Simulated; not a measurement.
Cell and atoms:

```
In P
1.0
     5.28238    0.00000    0.00000
     0.00000    5.28238    0.00000
     0.00000    0.00000    5.28238
In P
4 4
Cartesian
  0.0000 0.0000 0.0000
  0.0000 2.6412 2.6412
  2.6412 0.0000 2.6412
  2.6412 2.6412 0.0000
  2.6412 0.0000 0.0000
  2.6412 2.6412 2.6412
  0.0000 0.0000 2.6412
  0.0000 2.6412 0.0000
```

Give a crystallographic description of this input.

The solid is InP. Its lattice is face-centred cubic, its space group Fm-3m (No. 225). Prototype: rock salt (NaCl type). One cell contains 4 In, 4 P, 8 atoms in all. Each In atom has six P in an octahedral arrangement at 2.64 Å around it. P is coordinated by six In in an octahedral arrangement at 2.64 Å. The bonds build a three-dimensional framework.

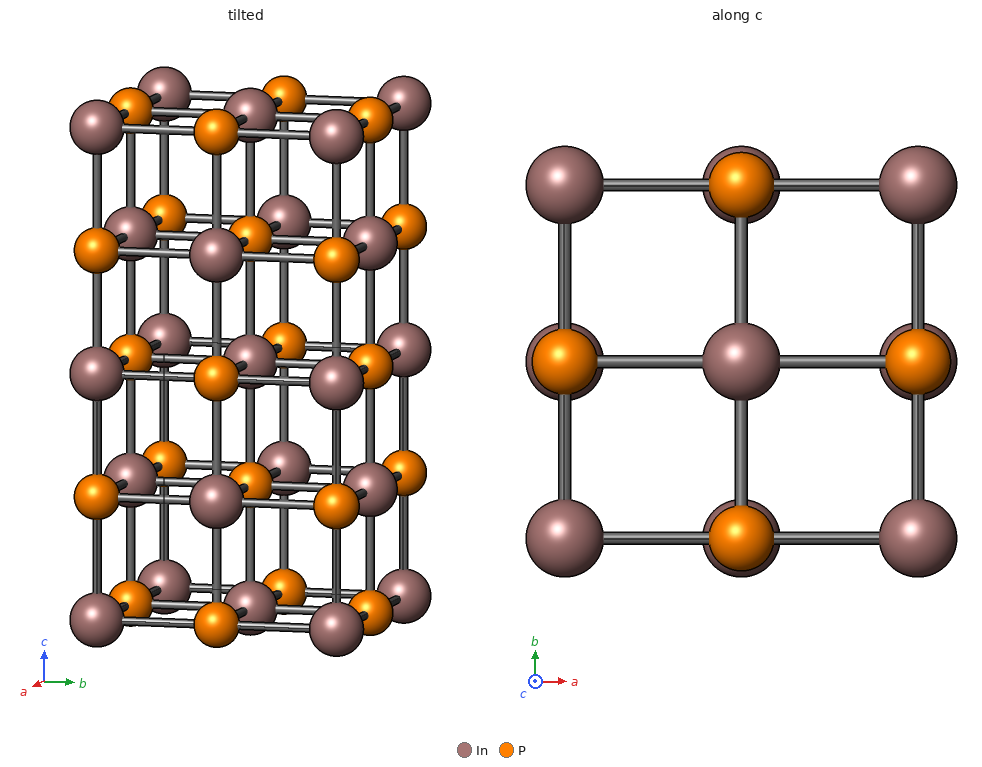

Structure drawing (ball-and-stick), viewed slightly off an axis and along the c axis. A block of 1×1×2 cells is shown, with one conventional unit cell in solid outline. Colours: indium brown, phosphorus orange.

It derives from a structure as deposited in the Crystallography Open Database. It was relaxed with DFT PBE, scalar-relativistic, plane waves, PAW under a constraint or pressure on the cell, so some stress remains.

At this level of theory the cell isn't at rest (compressed, at 15 GPa), so its distances can differ from those at equilibrium, the more so the softer the solid.

The PBE cell relaxation behind this (2 atoms in its input) took 17 s of wall time on one thread of Intel Xeon Platinum 8488C (Sapphire Rapids), with a peak memory of 0.42 GiB. Command: `dft run input.yaml --threads 1 --pin off --max-ram 3072MiB --backend cpu --events-out ev --progress --plain --runs-dir out`. The host was shared, and the program was a development build.
